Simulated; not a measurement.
# Bands by layer and vacuum level of bilayer T-HfS2, part 2 of 4

Wanted: the bands by layer, the work function or ionisation potential, and valence spectra of bilayer T-HfS2.

DFT, PBE, plane-wave PAW, default files, scalar-relativistic (the session's first sound run).

So far, gap on the k-mesh (eV): step 2 (the crystal that the slab is cut from) 1.19.

## (3) Relaxation

System of this step: HfS2. The cell holds 6 atoms: 4 S and 2 Hf. Its edges and angles: a = 3.640 Å, b = 3.640 Å, c = 23.914 Å, α = 90.0°, β = 90.0°, γ = 120.0°. It derives from HfS2. How the cell was made: sheets cut from a layered crystal; 2 sheets. Regions: L1, 1 atom (1 S); L2, 1 atom (1 Hf); L3, 1 atom (1 S); rest, 3 atoms (2 S and 1 Hf). Vacuum lies along c.

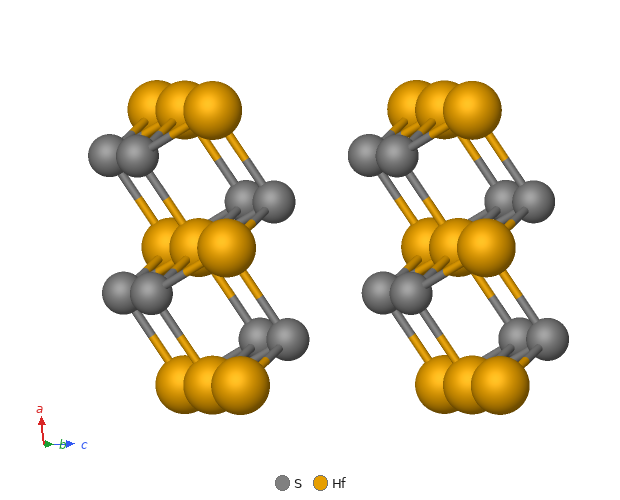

The cell of this step (sulfur grey, hafnium orange). 2×2×1 cells are drawn. Some periodic images of atoms are drawn too.

Levels and vacuum steps follow bond lengths, so the atoms are relaxed first. A dispersion term is on, which sets the spacing of the sheets.

Input file input.yaml:

```yaml
crystal:
  lattice:
    - [3.63966418, 0.0, 0.0]
    - [-1.81983209, 3.152041641, 0.0]
    - [0.0, 0.0, 23.9143686843]
  atoms:
    - { symbol: S, position: [0.333333333, 0.666666667, 0.686381016] }
    - { symbol: Hf, position: [0.0, 0.0, 0.62660929] }
    - { symbol: S, position: [0.666666667, 0.333333333, 0.566837563] }
    - { symbol: S, position: [0.333333333, 0.666666667, 0.433162437] }
    - { symbol: Hf, position: [0.0, 0.0, 0.37339071] }
    - { symbol: S, position: [0.666666667, 0.333333333, 0.313618984] }
kpoints:
  mp_grid: { grid: [6, 6, 1] }
scf:
  occupations: { method: fermi_dirac, width: 0.02 }
  n_extra_bands: 8
hamiltonian:
  xc: pbe
  pseudopotentials: { kind: paw }
  dispersion: d3bj
output:
  forces: true
  write_potential: true
  volumetric_format: []
relax:
  f_tol: 0.03
  max_steps: 45
  cell: { fix: [c, alpha, beta] }
```

Command:

```sh
> dft run input.yaml --threads 4 --pin off --max-ram 12288MiB --backend cpu --events-out ev --progress --plain --runs-dir out
```

Numbers of over 12 decimals in the logs are rounded to 6 here.

Output:

```text
[...]
Crystal: 6 atoms, lattice volume = 274.355 Å³
Basis set: ecut = 420 eV, 5275 PW (Γ), exchange–correlation on 50×50×320 points (8 copies of the dense FFT grid, shifted against one another)
Bands: 46, of which v1, the nominal top of the filled ones, is band 38 counted from 1 (37 counted from 0)
Symmetry: 12 space group operations
[...]
k-points: 7 of 36
[...]
SCF iter   1: F=—  HF=-35061.984271 eV  |F-HF|=—  |Δ(HF+E_count)|=         —  Δρ=1.03e-3  dr2=5.33e-3  ethr=1.77e-3  ⟨swp⟩=7.6  Hψ=1299  notcnv=0
[...]
SCF iter   7: F=-35061.985552 eV  HF=-35061.985552 eV  |F-HF|=7.66e-8  |Δ(HF+E_count)|=   4.19e-7  Δρ=3.87e-6  dr2=6.65e-8  ethr=1.32e-10  ⟨swp⟩=10.3  Hψ=2543  notcnv=0
SCF 1 converged in 7 iterations: F = -35061.985552 eV  dr2 = 6.65e-8
[...]
relax step   1: F+E_penalty+E_count = -35061.98555239 eV  Δ(F+E_penalty+E_count) = +0.000e0 eV  max|allowed force component| = 2.299e-1 eV/Å  Δτ_max = 0.0000 Å  P = -0.007 GPa  Ω = 274.355 Å³  fix = [c, alpha, beta]  reactions: c +0.326 GPa  (7 SCF iters, dr2 threshold 1.00e-7 eV, accepted)
Crystal: 6 atoms, lattice volume = 266.620 Å³
Basis set: ecut = 420 eV, 5089 PW (Γ), exchange–correlation on 50×50×320 points (8 copies of the dense FFT grid, shifted against one another)
[...]
iter 1 solved again at ethr=2.32e-4 eV; its pass at ethr=3.10e-3 eV (dr2=1.76e-1 eV) is discarded
[...]
SCF iter   8: F=-35061.983589 eV  HF=-35061.983589 eV  |F-HF|=2.09e-8  |Δ(HF+E_count)|=   3.01e-7  Δρ=6.00e-6  dr2=9.60e-8  ethr=7.89e-10  ⟨swp⟩=10.4  Hψ=2899  notcnv=0
SCF 2 converged in 8 iterations: F = -35061.983589 eV  dr2 = 9.60e-8
relax step   2: F+E_penalty+E_count = -35061.98358855 eV  Δ(F+E_penalty+E_count) = +1.964e-3 eV  max|allowed force component| = 3.824e-1 eV/Å  Δτ_max = 0.1911 Å  P = -0.424 GPa  Ω = 266.620 Å³  energy of the carried Pulay correction = +5.564e-4 eV  fix = [c, alpha, beta]  (8 SCF iters, dr2 threshold 6.00e-7 eV, rejected (line search))
Crystal: 6 atoms, lattice volume = 271.302 Å³
Basis set: ecut = 420 eV, 5215 PW (Γ), exchange–correlation on 50×50×320 points (8 copies of the dense FFT grid, shifted against one another)
[...]
SCF iter  11: F=-35062.009490 eV  HF=-35062.009490 eV  |F-HF|=5.82e-11  |Δ(HF+E_count)|=  7.28e-11  Δρ=4.46e-8  dr2=1.09e-11  ethr=1.00e-12  ⟨swp⟩=6.9  Hψ=1676  notcnv=0
SCF 3 converged in 11 iterations: F = -35062.009490 eV  dr2 = 1.09e-11
relax step   3: F+E_penalty+E_count = -35062.00948979 eV  Δ(F+E_penalty+E_count) = -2.394e-2 eV  max|allowed force component| = 2.553e-2 eV/Å  Δτ_max = 0.0915 Å  P = -0.117 GPa  Ω = 271.302 Å³  energy of the carried Pulay correction = +2.177e-4 eV  fix = [c, alpha, beta]  reactions: c -0.177 GPa  (11 SCF iters, accepted)
[...]
relax step   4: F+E_penalty+E_count = -35062.01288347 eV  Δ(F+E_penalty+E_count) = -3.394e-3 eV  max|allowed force component| = 4.339e-2 eV/Å  Δτ_max = 0.0430 Å  P = +0.099 GPa  Ω = 270.087 Å³  energy of the carried Pulay correction = +3.051e-4 eV  fix = [c, alpha, beta]  reactions: c -0.002 GPa  (8 SCF iters, dr2 threshold 1.90e-8 eV, accepted)
[...]
relax step   5: F+E_penalty+E_count = -35062.01362741 eV  Δ(F+E_penalty+E_count) = -7.439e-4 eV  max|allowed force component| = 5.749e-3 eV/Å  Δτ_max = 0.0378 Å  P = -0.012 GPa  Ω = 271.057 Å³  energy of the carried Pulay correction = +2.353e-4 eV  fix = [c, alpha, beta]  reactions: c +0.023 GPa  (7 SCF iters, dr2 threshold 1.18e-7 eV, accepted)
[...]
SCF iter   7: F=-35062.013373 eV  HF=-35062.013373 eV  |F-HF|=2.18e-11  |Δ(HF+E_count)|=  7.28e-12  Δρ=3.67e-8  dr2=6.34e-12  ethr=1.00e-12  ⟨swp⟩=6.6  Hψ=1757  notcnv=0
SCF 6 converged in 7 iterations: F = -35062.013373 eV  dr2 = 6.34e-12
relax step   6: F+E_penalty+E_count = -35062.01337257 eV  Δ(F+E_penalty+E_count) = +2.548e-4 eV  max|allowed force component| = 5.783e-3 eV/Å  Δτ_max = 0.0000 Å  P = -0.013 GPa  Ω = 271.057 Å³  fix = [c, alpha, beta]  reactions: c +0.023 GPa  stress off target by 3.08e-2 GPa on what of the cell is left free  SCF on the basis re-selected at this cell (its energy is not comparable with the rows above)  (7 SCF iters)
basis re-selected at this cell: Δ(F+E_penalty+E_count) = +2.548e-4 eV, ΔP = -0.001 GPa vs the last step (what re-selecting the basis moved, of the pressure what is left beyond the Pulay correction that the steps carried, after the strain that the cell walked since its last selection, with what the two solves' SCF thresholds leave and, on support functions, any second-order correction that the steps lacked; it is no m [...]
SCF converged after 7 iterations
Free energy (F): -35062.013373 eV
[...]
Internal energy: -35062.013373 eV  (E = F + TS)
E sigma→0 (E₀):  -35062.013373 eV
Fermi energy:    1.805513 eV
[...]
--- Forces (eV/Å), atoms counted from 1 ---
  atom   1  S      0.00000000    -0.00000000     0.00245785
  atom   2  Hf    -0.00000000     0.00000000     0.00262466
  atom   3  S      0.00000000     0.00000000     0.00578265
  atom   4  S      0.00000000    -0.00000000    -0.00578265
  atom   5  Hf    -0.00000000    -0.00000000    -0.00262466
  atom   6  S      0.00000000     0.00000000    -0.00245785
  max |Σ_I F_I| component: 8.67e-19 eV/Å
--- Stress (GPa, compression-positive) ---
       -0.030802       0.000000      -0.000000
        0.000000      -0.030802      -0.000000
       -0.000000      -0.000000       0.022951
  P = ⅓ Tr σ = -0.0129 GPa (-0.129 kbar)
--- Band table (eV; the first three rows and the last of 7) ---
  k-point 0: bands = [... 34 lower, 1.1484, 1.1484, 1.2373, 1.2373, 3.2468, 3.2468, 3.2753, 3.2753, ... 4 higher]
  k-point 1: bands = [... 34 lower, 0.4798, 0.5461, 0.6660, 1.0158, 3.1096, 3.1345, 4.0324, 4.0439, ... 4 higher]
  k-point 2: bands = [... 34 lower, 0.0509, 0.0794, 0.2220, 0.5243, 2.5765, 2.6419, 4.9305, 4.9845, ... 4 higher]
  k-point 6: bands = [... 34 lower, -0.7884, -0.5868, -0.5868, -0.4553, 3.9626, 4.0745, 4.7092, 4.7092, ... 4 higher]
--- Relaxed structure (5 steps of the walk, 4 accepted, 1 SCFs on fresh bases) ---
  F+E_penalty+E_count = -35062.01337257 eV   max|allowed force component| = 5.783e-3 eV/Å   (the final SCF, on the basis selected at the relaxed cell)
  cell:  # Å, volume = 271.0573 Å³
    - [3.617727, 0.0, 0]
    - [-1.808863, 3.133043, 0]
    - [0, 0, 23.9143686843]
  atoms:
    - { symbol: S, position: [0.333333, 0.666667, 0.681293] }
    - { symbol: Hf, position: [-2.977639935845247e-18, 0, 0.620486] }
    - { symbol: S, position: [0.666667, 0.333333, 0.559802] }
    - { symbol: S, position: [0.333333, 0.666667, 0.440198] }
    - { symbol: Hf, position: [2.977639935845249e-18, 0, 0.379514] }
    - { symbol: S, position: [0.666667, 0.333333, 0.318707] }
```

The job ended after 11 s (4 threads of Arm Neoverse V1, shared host; peak memory 0.69 GiB).

Step by step:

```
step  energy less that of the first step (eV)  largest force component (eV/Å)  pressure (GPa)  volume (Å³)
   1                                   0.0000                          0.2299           -0.01       274.35
   2                                   0.0020                          0.3824           -0.42       266.62
   3                                  -0.0239                          0.0255           -0.12       271.30
   4                                  -0.0273                          0.0434            0.10       270.09
   5                                  -0.0281                          0.0057           -0.01       271.06
  6*                                  -0.0278                          0.0058           -0.01       271.06
```

Relaxation steps marked * repeat the geometry before them on a plane-wave basis chosen anew for their cell, so energy and pressure can jump there. Relaxation step 2 was tried and not accepted.

The run keeps the 12 symmetry operations that it works with, so distortions that break them were not tested.

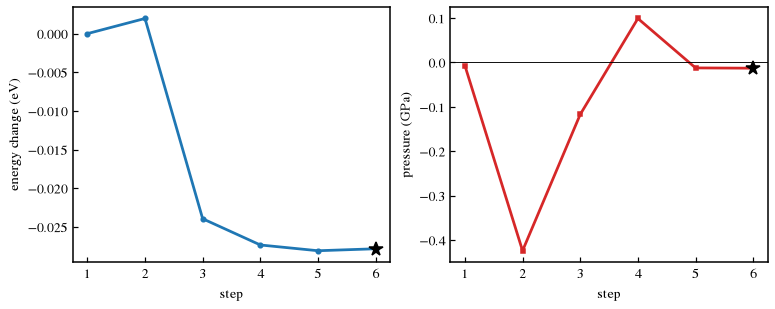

Energy and pressure along the relaxation. Stars mark steps on a basis chosen anew.

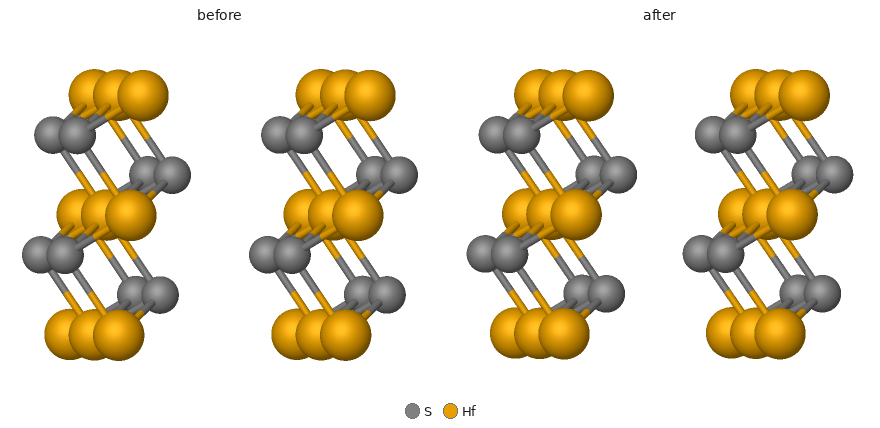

The structure before and after the relaxation, drawn at the same scale.

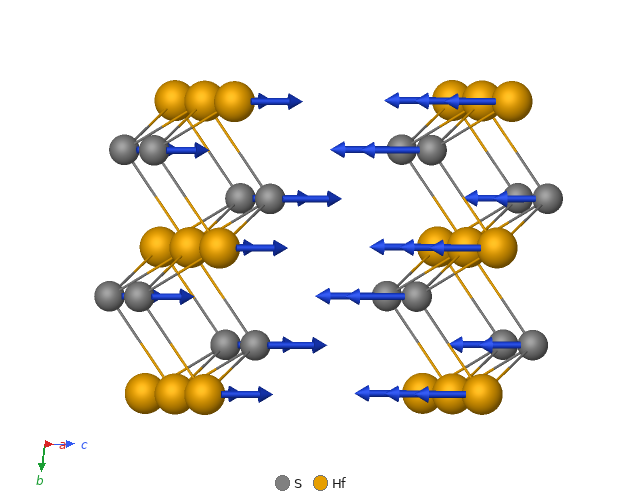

Displacements in the relaxation, exaggerated, measured against the changing cell; the longest in the cell stands for 0.17 Å. 2×2×1 cells are drawn. Some periodic images of atoms are drawn too.

```csv
cell as run,before,after,change
a (Å),3.640,3.618,-0.6 %
b (Å),3.640,3.618,-0.6 %
```

The atoms that moved most (Å, along periodic axes as changes of fractional coordinates times the final cell, across vacuum about the mean position):

| atom | dx | dy | dz | length |
| --- | --- | --- | --- | --- |
| S3 | 0.000 | 0.000 | -0.168 | 0.168 |
| S4 | 0.000 | 0.000 | 0.168 | 0.168 |
| Hf5 | 0.000 | 0.000 | 0.146 | 0.146 |
| Hf2 | 0.000 | 0.000 | -0.146 | 0.146 |
| S1 | 0.000 | 0.000 | -0.122 | 0.122 |
| S6 | 0.000 | 0.000 | 0.122 | 0.122 |

Final coordinates:

```cif
data_structure
_symmetry_space_group_name_H-M 'P 1'
_symmetry_Int_Tables_number 1
_cell_length_a 3.6177
_cell_length_b 3.6177
_cell_length_c 23.9144
_cell_angle_alpha 90.000
_cell_angle_beta 90.000
_cell_angle_gamma 120.000
_cell_volume 271.06
loop_
_atom_site_label
_atom_site_type_symbol
_atom_site_fract_x
_atom_site_fract_y
_atom_site_fract_z
_atom_site_occupancy
S1 S 0.33333 0.66667 0.68129 1
Hf2 Hf 0.00000 0.00000 0.62049 1
S3 S 0.66667 0.33333 0.55980 1
S4 S 0.33333 0.66667 0.44020 1
Hf5 Hf 0.00000 0.00000 0.37951 1
S6 S 0.66667 0.33333 0.31871 1
```

A gap read on the k-mesh alone can miss the band edges.

Numbers from this step:

```
free energy                                                         : -35062.0134 eV
Fermi energy                                                        : 1.806 eV
pressure                                                            : -0.01288 GPa
gap on the k-mesh                                                   : 1.145 eV
ionisation potential, upper face                                    : 6.323 eV
upper vacuum level less the lowest empty level (Kohn–Sham affinity) : 5.179 eV
ionisation potential, lower face                                    : 6.323 eV
```

The relaxation ends with a largest force component of 0.0058 eV/Å.

## (4) Layer-resolved bands, DOS and potential

The main run: bands along the zone's path, each state's share in the top and middle regions, the DOS and the planar potential.

Input file input.yaml:

```yaml
crystal:
  lattice:
    - [3.6177267287, 0.0, 0.0]
    - [-1.8088633644, 3.133043251, 0.0]
    - [0.0, 0.0, 23.9143686843]
  atoms:
    - { symbol: S, position: [0.3333333333, 0.6666666667, 0.6812929375] }
    - { symbol: Hf, position: [0.0, 0.0, 0.620486412] }
    - { symbol: S, position: [0.6666666667, 0.3333333333, 0.5598019487] }
    - { symbol: S, position: [0.3333333333, 0.6666666667, 0.4401980513] }
    - { symbol: Hf, position: [0.0, 0.0, 0.379513588] }
    - { symbol: S, position: [0.6666666667, 0.3333333333, 0.3187070625] }
kpoints:
  mp_grid: { grid: [12, 12, 1] }
scf:
  occupations: { method: fermi_dirac, width: 0.02 }
  n_extra_bands: 9
hamiltonian:
  xc: pbe
  pseudopotentials: { kind: paw }
output:
  forces: true
  write_potential: true
  volumetric_format: []
  efg: { contact_densities: true }
  dos:
    projected: true
    de: 0.05
    e_range: [-30, 12]
    method: { smearing: { sigma: 0.12, scheme: gaussian } }
  eigenstates:
    kpoints:
      - [0.33333333, 0.33333333, 0.0]
      - [0.31666667, 0.31666667, 0.0]
      - [0.3, 0.3, 0.0]
      - [0.28333333, 0.28333333, 0.0]
      - [0.26666667, 0.26666667, 0.0]
      - [0.25, 0.25, 0.0]
      # [... 40 more points ...]
      - [0.36666667, 0.26666667, 0.0]
      - [0.35, 0.3, 0.0]
    e_range: [-8.0, 6.0]
    unfold:
      supercell_matrix: [[1, 0, 0], [0, 1, 0], [0, 0, 1]]
      layers:
        axis: 3
        edges: [0.151444, 0.409856, 0.409956, 0.590043, 0.590143, 0.848556]
```

Output:

```text
[...]
Crystal: 6 atoms, lattice volume = 271.057 Å³
Basis set: ecut = 420 eV, 5203 PW (Γ), exchange–correlation on 50×50×320 points (8 copies of the dense FFT grid, shifted against one another)
Bands: 47, of which v1, the nominal top of the filled ones, is band 38 counted from 1 (37 counted from 0)
Symmetry: 12 space group operations
[...]
k-points: 19 of 144
[...]
SCF iter   1: F=—  HF=-35060.344921 eV  |F-HF|=—  |Δ(HF+E_count)|=         —  Δρ=1.16e-3  dr2=1.01e-2  ethr=1.77e-3  ⟨swp⟩=7.8  Hψ=3872  notcnv=0  defer=2
[...]
SCF iter   7: F=-35060.346202 eV  HF=-35060.346202 eV  |F-HF|=5.91e-8  |Δ(HF+E_count)|=   3.60e-7  Δρ=4.32e-6  dr2=8.04e-8  ethr=1.32e-10  ⟨swp⟩=17.9  Hψ=7873  notcnv=0
SCF 1 converged in 7 iterations: F = -35060.346202 eV  dr2 = 8.04e-8
[...]
NSCF: frozen V_eff on 48 k-points
WARN: The output density's exchange-correlation potential varies sharply where the density is thin. Do not read a vacuum level from v_tot or v_xc, or from such a field of the output density. On a cell that repeats whose density bears no net charge and no dipole along the vacuum's axis use v_es (v_loc + v_h of the components); under efield.dipole_correction with no amplitude use v_es + v_field, which holds any externa [...]
SCF converged after 7 iterations
Free energy (F): -35060.346202 eV
[...]
Internal energy: -35060.346202 eV  (E = F + TS)
E sigma→0 (E₀):  -35060.346202 eV
Fermi energy:    1.802874 eV
[...]
--- Forces (eV/Å), atoms counted from 1 ---
  atom   1  S      0.00000000     0.00000000     0.09959431
  atom   2  Hf    -0.00000000    -0.00000000     0.07733388
  atom   3  S     -0.00000000    -0.00000000     0.02604111
  atom   4  S      0.00000000     0.00000000    -0.02604111
  atom   5  Hf     0.00000000     0.00000000    -0.07733388
  atom   6  S     -0.00000000    -0.00000000    -0.09959431
  max |Σ_I F_I| component: 2.86e-17 eV/Å
[...]
atom   1  S  V_zz =    -0.496473   η = 0.0000   by run symmetry: allowed
            electrostatic potential = -1627.679119 V   contact ρ = 19767.649419 e/Å³
  atom   2  Hf V_zz =    -2.699575   η = 0.0000   by run symmetry: allowed
            electrostatic potential = -14164.844053 V   contact ρ = 7528586.671213 e/Å³
  atom   3  S  V_zz =    -0.251967   η = 0.0000   by run symmetry: allowed
            electrostatic potential = -1627.637544 V   contact ρ = 19767.821303 e/Å³
  atom   4  S  V_zz =    -0.251967   η = 0.0000   by run symmetry: allowed
            electrostatic potential = -1627.637544 V   contact ρ = 19767.821303 e/Å³
  atom   5  Hf V_zz =    -2.699575   η = 0.0000   by run symmetry: allowed
            electrostatic potential = -14164.844053 V   contact ρ = 7528586.671213 e/Å³
  atom   6  S  V_zz =    -0.496473   η = 0.0000   by run symmetry: allowed
            electrostatic potential = -1627.679119 V   contact ρ = 19767.649419 e/Å³
--- Band table (eV; the first three rows and the last of 19) ---
  k-point 0: bands = [... 34 lower, 1.1439, 1.1439, 1.2328, 1.2328, 3.2509, 3.2509, 3.2795, 3.2795, ... 5 higher]
  k-point 1: bands = [... 34 lower, 0.7208, 0.9343, 0.9849, 1.0384, 3.2714, 3.3072, 3.5041, 3.5339, ... 5 higher]
  k-point 2: bands = [... 34 lower, 0.4763, 0.5428, 0.6627, 1.0121, 3.1127, 3.1378, 4.0354, 4.0470, ... 5 higher]
  k-point 18: bands = [... 34 lower, -0.7906, -0.5889, -0.5889, -0.4586, 3.9674, 4.0798, 4.7116, 4.7116, ... 5 higher]
```

It took 12 s on 4 threads; peak memory 0.84 GiB; 44 s of CPU time.

This step gave:

| Property | Result |
| --- | --- |
| free energy | -35060.3462 eV |
| Fermi energy | 1.803 eV |
| gap on the k-mesh | 1.152 eV |
| share of occupied states in no projected shell | 0.0048 of the occupied states in the window |
| ionisation potential, upper face | 6.327 eV |
| upper vacuum level less the lowest empty level (Kohn–Sham affinity) | 5.176 eV |
| ionisation potential, lower face | 6.327 eV |

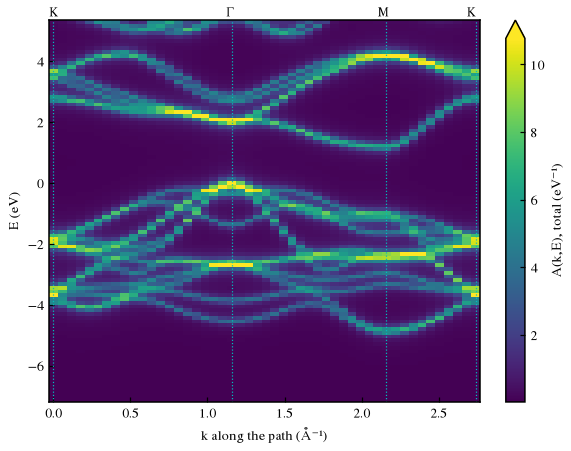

A(k,E), total over k along the path and E. Zero: valence-band maximum.

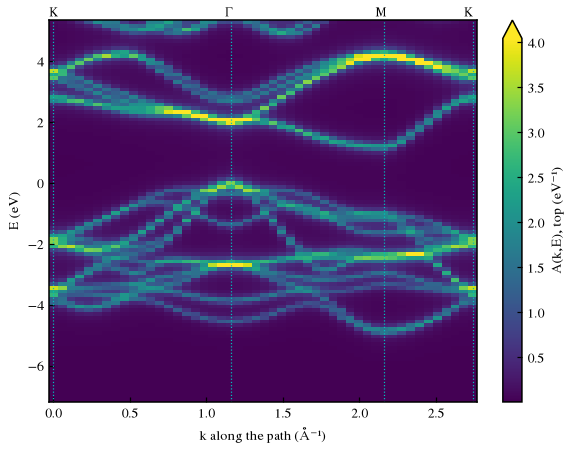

A(k,E), top over k along the path and E. Zero: valence-band maximum.

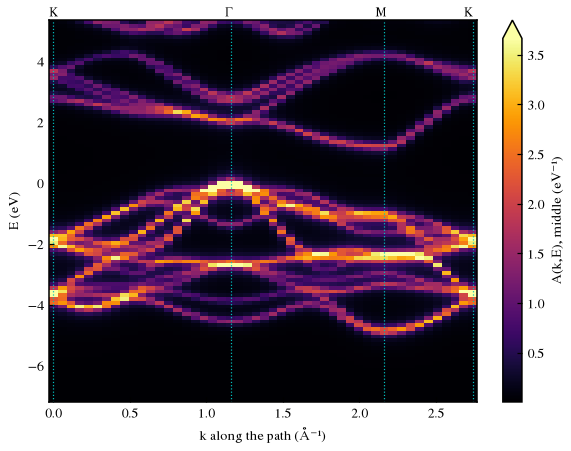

A(k,E), middle over k along the path and E. Zero: valence-band maximum.

Peaks of A(k,E) at the labelled points: for each region the eleven nearest the zero at most, each over 6 % of that point's highest, and the highest may be left out; weight and spread sum the levels within three half widths or 0.3 eV, so near peaks share levels. Peaks of the spectral function, the first 40 of 77 rows:

| point | weight on | E (eV) | A (1/eV) | weight near the peak | rms spread of levels (eV) |
| --- | --- | --- | --- | --- | --- |
| K | total | -3.91 | 5.406 | 4 | 0.114 |
| K | total | -3.65 | 11.94 | 6 | 0.157 |
| K | total | -3.47 | 9.861 | 5 | 0.103 |
| K | total | -2.03 | 13.18 | 5 | 0.099 |
| K | total | -1.83 | 10.65 | 6 | 0.131 |
| K | total | 2.75 | 5.616 | 2 | 0.056 |
| K | total | 2.83 | 5.654 | 2 | 0.056 |
| K | total | 3.49 | 9.025 | 4 | 0.106 |
| K | total | 3.69 | 9.037 | 4 | 0.106 |
| K | top | -3.91 | 1.388 | 0.904 | 0.114 |
| K | top | -3.65 | 2.764 | 1.791 | 0.162 |
| K | top | -3.47 | 3.882 | 1.54 | 0.108 |
| K | top | -2.03 | 4.326 | 1.636 | 0.099 |
| K | top | -1.83 | 3.381 | 1.889 | 0.126 |
| K | top | 2.75 | 2.252 | 0.806 | 0.056 |
| K | top | 2.83 | 2.285 | 0.806 | 0.056 |
| K | top | 3.49 | 3.613 | 1.605 | 0.106 |
| K | top | 3.69 | 3.633 | 1.605 | 0.106 |
| K | middle | -3.91 | 2.628 | 2.188 | 0.113 |
| K | middle | -3.65 | 6.399 | 2.414 | 0.131 |
| K | middle | -2.03 | 4.521 | 1.727 | 0.1 |
| K | middle | -1.81 | 3.885 | 2.218 | 0.136 |
| K | middle | 2.75 | 1.109 | 0.387 | 0.056 |
| K | middle | 2.83 | 1.08 | 0.387 | 0.056 |
| K | middle | 3.49 | 1.794 | 0.788 | 0.105 |
| K | middle | 3.69 | 1.767 | 0.788 | 0.105 |
| Γ | total | -4.53 | 4.073 | 1 | 0 |
| Γ | total | -3.85 | 4.07 | 1 | 0 |
| Γ | total | -2.67 | 15.41 | 4 | 0.014 |
| Γ | total | -1.37 | 4.142 | 1 | 0 |
| Γ | total | -0.35 | 5.081 | 3 | 0.127 |
| Γ | total | -0.05 | 12.47 | 4 | 0.044 |
| Γ | total | 2.03 | 15.55 | 4 | 0.014 |
| Γ | total | 2.71 | 5.027 | 2 | 0.081 |
| Γ | total | 2.85 | 4.942 | 2 | 0.081 |
| Γ | top | -4.53 | 1.286 | 0.315 | 0 |
| Γ | top | -3.85 | 1.568 | 0.388 | 0 |
| Γ | top | -2.67 | 5.264 | 1.367 | 0.014 |
| Γ | top | -1.37 | 1.364 | 0.33 | 0 |
| Γ | top | -0.35 | 1.525 | 0.853 | 0.13 |

(Continued in part 3 of 4.)

[Logs are printed without paths, hosts, clocks, repeated set-up lines and the standing remarks that a program may print on its own settings, such as how far it seeks lower states.]

[Hosts, paths, dates, database ids (printed as entryN), source tags and the programs' standing remarks are cut or masked in the printed files.]

[Maps of the electrostatic potential energy from the program leave out the sawtooth potential of an applied field or a dipole correction, so their vacuum need not be flat; work functions include it.]
